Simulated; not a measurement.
## Single-point calculation of InGa₃N₄

- system: InGa₃N₄ (P3m1, 8 atoms in the cell)
- method: DFT, PBE, plane waves, PAW, no spin polarisation

The structure derives from a Materials Project entry. The geometry comes from this level: PBE. It belongs to a series of runs on one base structure; here: volume +3%. Figures and captions count atoms from 1; the log counts them from 0 in places.

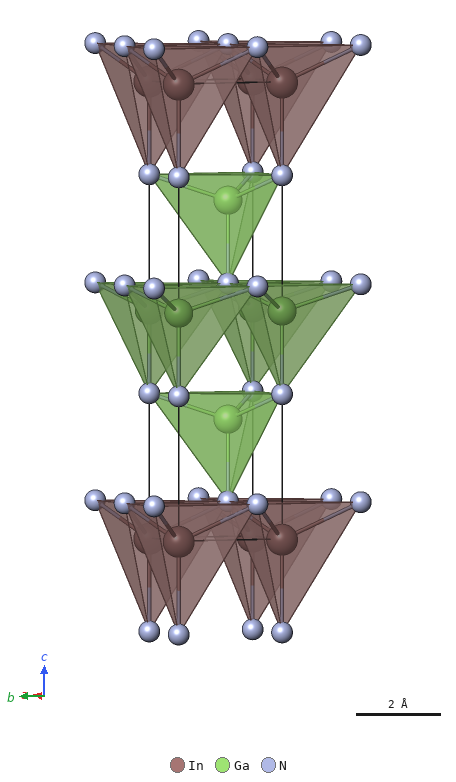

**Figure 1.** The structure as given in the input (polyhedral view of the cell of the calculation, seen at an oblique angle; polyhedra are completed across the faces of the cell). An atom can appear more than once, as a periodic image.

### Input file
```yaml
crystal:
  lattice:
    - [3.3362336321, 0.0, 0.0]
    - [-1.668116816, 2.8892630783, 0.0]
    - [0.0, 0.0, 10.9377440549]
  atoms:
    - { symbol: In, position: [0.0, 0.0, 0.9983035632] }
    - { symbol: Ga, position: [0.6666666667, 0.3333333333, 0.2591830329] }
    - { symbol: Ga, position: [0.6666666667, 0.3333333333, 0.7380393581] }
    - { symbol: Ga, position: [0.0, 0.0, 0.4984885523] }
    - { symbol: "N", position: [0.6666666667, 0.3333333333, 0.0795790741] }
    - { symbol: "N", position: [0.6666666667, 0.3333333333, 0.5560950389] }
    - { symbol: "N", position: [0.0, 0.0, 0.3166196162] }
    - { symbol: "N", position: [0.0, 0.0, 0.7954927642] }
kpoints:
  mp_grid: { grid: [9, 9, 2] }
hamiltonian:
  xc: pbe
scf:
  occupations: { method: fixed }
  n_extra_bands: 6
output:
  forces: true
  stress: true
  eigenvalues: true
```

Machine: 2 threads of Arm Neoverse V1, 24 GiB of memory available, shared host.

Launch command:
```bash
dft run input.yaml --threads 2 --pin off --max-ram 3686MiB --backend cpu --events-out ev --progress --plain --runs-dir out
```

### What the program printed
```
scf.n_extra_bands = 6 over 36 filled bands (N_el = 72.0): the run solves 42 bands
Engine: dft, aarch64-unknown-linux-gnu
Pseudopotentials: kind: paw
Pseudopotential: In, paw, valence charge 13, recommended cutoff 420 eV (normal), In.paw
Pseudopotential: Ga, paw, valence charge 13, recommended cutoff 420 eV (normal), Ga.paw
Pseudopotential: N, paw, valence charge 5, recommended cutoff 420 eV (normal), N.paw
Functional definition: PBE
  parameter kappa = 0.804
  parameter beta = 0.06672455060314922
  exchange = pbe_x(kappa = kappa, mu = beta*pi^2/3)
  correlation = pbe_c(beta = beta)
Crystal: 8 atoms, lattice volume = 105.432 Å³
Basis set: ecut = 420 eV, 2089 PW (Γ), exchange–correlation on 48×48×150 points (8 copies of the dense FFT grid, shifted against one another)
Bands: 42, of which v1, the nominal top of the filled ones, is band 36 counted from 1 (35 counted from 0)
Symmetry: 6 space group operations
Space group: P3m1 (ITA 156), of the structure as read, at distance tolerance 4.7e-5 Å
k-points: 24 of 162 (time reversal used)
Non-local potential: In, projectors of the file, l = 0: 2, l = 1: 2, l = 2: 2, l = 3: 2
Non-local potential: Ga, projectors of the file, l = 0: 2, l = 1: 2, l = 2: 3, l = 3: 1
Non-local potential: N, projectors of the file, l = 0: 2, l = 1: 2, l = 2: 1
PAW form: soft (Blöchl's): semilocal exchange-correlation on the pseudo side does not see the compensation charge
PAW one-centre angular grid: In, 590 points (default); XC on 64 Gauss nodes
PAW one-centre angular grid: Ga, 590 points (default); XC on 64 Gauss nodes
PAW one-centre angular grid: N, 110 points (default); XC on 64 Gauss nodes
Initial density: superposition of atomic densities (neutral atoms: chi_scale 0, normalization atom), corrected by the library's trained network
Initial wavefunctions: pseudopotential atomic-orbital guess
Functional: x = pbe(κ = 0.804, μ = 0.2195149727645171), c = pbe(β = 0.06672455060314922)
SCF iter   1: F=—  HF=-18484.872689 eV  |F-HF|=—  |Δ(HF+E_count)|=         —  Δρ=2.25e-3  dr2=8.87e-3  ethr=1.77e-3  ⟨swp⟩=5.0  Hψ=3182  notcnv=0  defer=91
preconditioner: auto → Resta (q_TF=auto, 2.560 Å⁻¹)  ε∞=5.1  [insulator: Δε(μ)=0.447 eV  Ē_g=15.103 eV  n_scr=38 (ndim 8)  ℏωp=30.7 eV  f_vac=0.012  ε∞_Penn≈5.1]
SCF iter   2: F=—  HF=-18484.872034 eV  |F-HF|=—  |Δ(HF+E_count)|=   6.55e-4  Δρ=8.97e-4  dr2=7.80e-4  ethr=1.23e-5  ⟨swp⟩=2.2  Hψ=1712  notcnv=0  defer=96
SCF iter   3: F=—  HF=-18484.872118 eV  |F-HF|=—  |Δ(HF+E_count)|=   8.35e-5  Δρ=4.20e-4  dr2=2.73e-4  ethr=1.08e-6  ⟨swp⟩=2.0  Hψ=1247  notcnv=0  defer=95
SCF iter   4: F=—  HF=-18484.872187 eV  |F-HF|=—  |Δ(HF+E_count)|=   6.90e-5  Δρ=1.30e-4  dr2=2.40e-5  ethr=3.79e-7  ⟨swp⟩=2.0  Hψ=1289  notcnv=0  defer=88
SCF iter   5: F=—  HF=-18484.872205 eV  |F-HF|=—  |Δ(HF+E_count)|=   1.85e-5  Δρ=6.23e-5  dr2=4.16e-6  ethr=3.33e-8  ⟨swp⟩=2.0  Hψ=1783  notcnv=0  defer=49
SCF iter   6: F=—  HF=-18484.872207 eV  |F-HF|=—  |Δ(HF+E_count)|=   1.62e-6  Δρ=2.36e-5  dr2=6.15e-7  ethr=5.78e-9  ⟨swp⟩=2.0  Hψ=1814  notcnv=0  defer=49
SCF iter   7: F=-18484.872207 eV  HF=-18484.872207 eV  |F-HF|=5.22e-8  |Δ(HF+E_count)|=   8.49e-8  Δρ=8.45e-6  dr2=6.88e-8  ethr=1.39e-10  ⟨swp⟩=11.6  Hψ=4961  notcnv=0
SCF 1 converged in 7 iterations: F = -18484.872207 eV  dr2 = 6.88e-8
  greatest PAW one-centre occupation: 0.995 electrons in one spin orbital (limit 2), on the Ga atom at site 1 (counted from 0), in its partial waves of l = 2
```

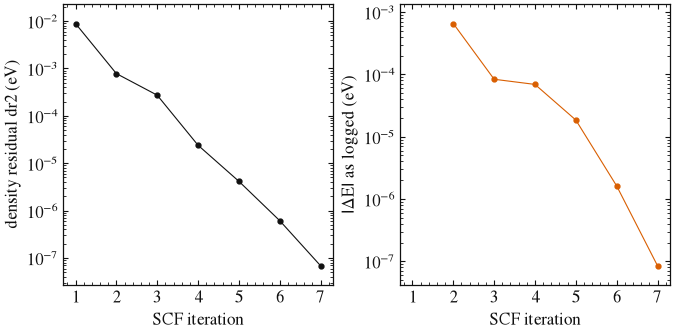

**Figure 2.** Convergence of the self-consistent field: density residual dr2 and size of the energy change against the SCF iteration. The residual falls at every step.

```
SCF converged after 7 iterations
Free energy (F): -18484.872207 eV
Harris-Foulkes:  -18484.872207 eV  (|F-HF|=5.22e-8)
Internal energy: -18484.872207 eV  (E = F + TS)
E sigma→0 (E₀):  -18484.872207 eV
Fermi energy:    9.066141 eV
--- Per-component energies (eV) ---
  E_band       = -73.725688
  E_kinetic    = 1105.367603
  E_local      = -7414.622442  (includes V_loc(G=0)·N_el)
  E_nonlocal   = 1837.831959
  E_hartree    = 3305.628593
  E_xc         = -657.131967
  E_vxc        = -572.148613  (∫ρ·V_xc dr)
  E_paw        = -10647.008258  (= ΣΔE_a)
  E_vpaw       = -1641.414313  (= ΣTr[D̂ρ^β])
  E_aug_tail   = -0.000046  (compensation charges beyond the density's cutoff)
  E_ewald      = -6014.937650
  E_smearing   = -0.000000  (= −TS)
  E_closure    = -0.000000  (closes the sum)
  Σ components = -18484.872207   (vs F -18484.872207, Δ=0.00e0)
--- Forces (eV/Å), atoms counted from 1 ---
  atom   1  In     0.00000000    -0.00000000     0.13384748
  atom   2  Ga     0.00000000     0.00000000    -0.04140031
  atom   3  Ga     0.00000000     0.00000000    -0.03516933
  atom   4  Ga     0.00000000    -0.00000000    -0.02942263
  atom   5  N      0.00000000    -0.00000000    -0.08208858
  atom   6  N      0.00000000     0.00000000     0.02853847
  atom   7  N     -0.00000000    -0.00000000     0.03276368
  atom   8  N     -0.00000000    -0.00000000    -0.00705701
  max |Σ_I F_I| component: 1.18e-5 eV/Å
--- Stress (GPa, compression-positive) ---
       -4.272789      -0.000000       0.000000
       -0.000000      -4.272789       0.000000
        0.000000       0.000000      -4.454103
  P = ⅓ Tr σ = -4.3332 GPa (-43.332 kbar)
--- Band table (eV; the first three rows and the last of 24) ---
  k-point 0: bands = ["-6.3750", "-6.0544", "-5.9739", "-5.8318", "-4.8127", "-4.8127", "-4.7273", "-4.7273", "-4.7041", "-4.6165", "-4.6165", "-4.6074", "-4.6074", "-4.5025", "-4.5025", "-4.4574", "-4.4574", "-4.3598", "-4.3598", "-4.2481", "-4.1349", "-4.0251", "-4.0251", "-2.9601", "2.3874", "4.9625", "5.1913", "7.7228", "7.7228", "8.1359", "8.1359", "8.4080", "8.4080", "8.6661", "9.0661", "9.0661", "9.5144", "11.8988", "12.1290", "12.3426", "15.6710", "17.0589"]
  k-point 1: bands = ["-6.3392", "-6.1131", "-5.9627", "-5.8282", "-4.8128", "-4.8128", "-4.7273", "-4.7273", "-4.6567", "-4.6179", "-4.6179", "-4.6055", "-4.6055", "-4.5470", "-4.5024", "-4.5024", "-4.4581", "-4.4581", "-4.3595", "-4.3595", "-4.0251", "-4.0251", "-3.5366", "-3.3418", "3.1992", "3.2757", "7.0234", "7.1842", "7.7544", "7.7544", "8.0428", "8.0428", "8.4872", "8.4872", "9.0483", "9.0483", "10.6371", "11.1334", "12.0947", "12.5253", "15.8037", "17.2809"]
  k-point 2: bands = ["-6.2958", "-6.0162", "-5.9498", "-5.8317", "-4.7977", "-4.7926", "-4.7151", "-4.7087", "-4.6829", "-4.6275", "-4.6131", "-4.5969", "-4.5897", "-4.5188", "-4.4988", "-4.4418", "-4.4393", "-4.3914", "-4.3361", "-4.1450", "-4.0882", "-4.0282", "-3.9581", "-2.8659", "2.5391", "4.8982", "5.1544", "6.9592", "7.5018", "7.5145", "7.6281", "7.9717", "8.2224", "8.2722", "8.6530", "8.9570", "10.5090", "12.4417", "12.6749", "12.8913", "15.7954", "16.4584"]
  k-point 23: bands = ["-6.0140", "-5.8639", "-5.8395", "-5.7454", "-4.7607", "-4.6863", "-4.6844", "-4.6589", "-4.6241", "-4.5699", "-4.5682", "-4.5518", "-4.4899", "-4.4716", "-4.4472", "-4.4221", "-4.2550", "-4.2046", "-4.1273", "-4.0901", "-2.8693", "-2.7514", "-2.7063", "-1.8313", "3.1455", "3.2401", "3.3809", "4.1773", "4.2564", "4.6254", "5.9288", "6.2866", "6.6139", "6.8820", "6.8963", "6.9816", "13.9278", "14.4692", "14.7382", "14.7437", "15.2231", "15.3781"]
```

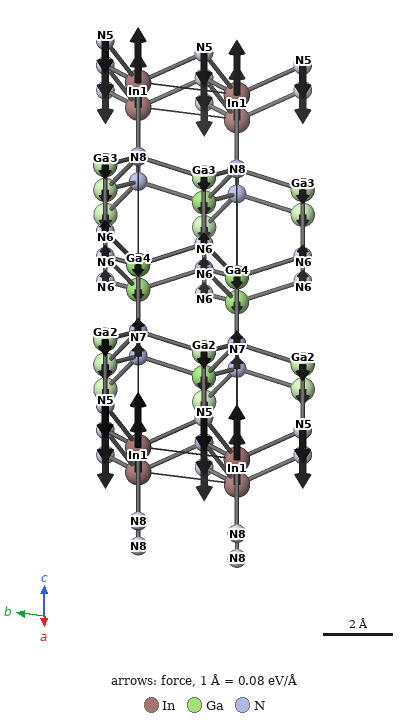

**Figure 3.** Forces on the atoms as black arrows (ball-and-stick view of the cell of the calculation, seen at an oblique angle; neighbours outside the cell are drawn fainter; atoms are numbered from 1 in the order of the input); the smallest are left out. The largest act on In1 (0.13 eV/Å); N5 (0.08 eV/Å); Ga2 (0.04 eV/Å). The geometry is not a stationary point of this energy.

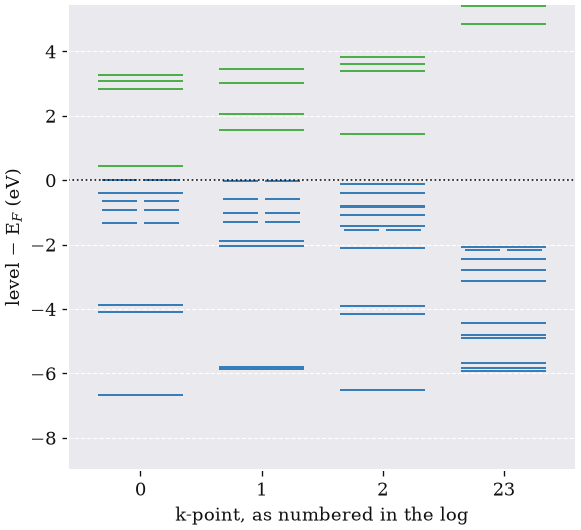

**Figure 4.** Kohn–Sham levels near the Fermi level (dotted) at the few k-points that the log prints; levels within 0.02 eV of each other stand side by side. Among these points the highest filled and lowest empty levels are 0.45 eV apart, which is the gap on the mesh.

### Summary

| quantity | value |
| --- | --- |
| outcome | converged |
| space group (tolerance 0.01 Å) | P3m1 (156) |
| electrons treated | 72 |
| free energy | −18484.8722 eV |
| Fermi energy | 9.066 eV |
| gap on the k-point mesh | 0.45 eV |
| pressure | −4.33 GPa |
| largest force (length of the vector) | 0.134 eV/Å |
| wall time | 5.4 s (CPU time 11 s) |
| peak memory | 0.38 GiB |
